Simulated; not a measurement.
# Magnesium: reflectivity from infrared to ultraviolet

Magnesium (Mg) in the hexagonal space group P6₃/mmc, with a = 3.209 Å and c = 5.210 Å. The program computed the response with PBE, from independent transitions between the bands, on a mesh of 12 × 12 × 7 k-points. The carriers enter as a Drude term with a damping of 0.10 eV, which is set by hand. The field points across the optic axis.

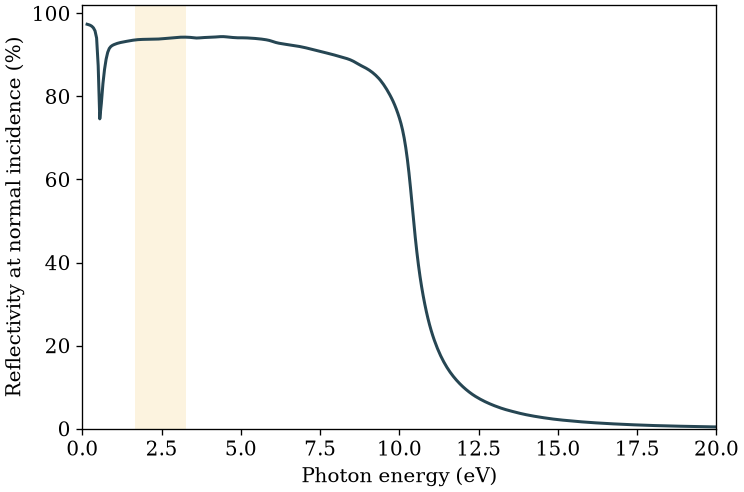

At 0.5 eV the metal reflects 87 % of the light. Within the visible range (shaded) the value runs between 94 and 94 %. Reflectivity falls under one half at 10.4 eV. The carriers alone would have a plasma energy of 7.6 eV; transitions between bands shape the curve as well.

Local fields are left out.

Cost of the run (SCF and optical response, PBE, Mg, 2 atoms, k-mesh 11×11×6, cutoff 420 eV, dense mesh 12×12×7): 39 s of wall time on 4 threads of Intel Xeon Platinum 8488C (Sapphire Rapids), shared host.
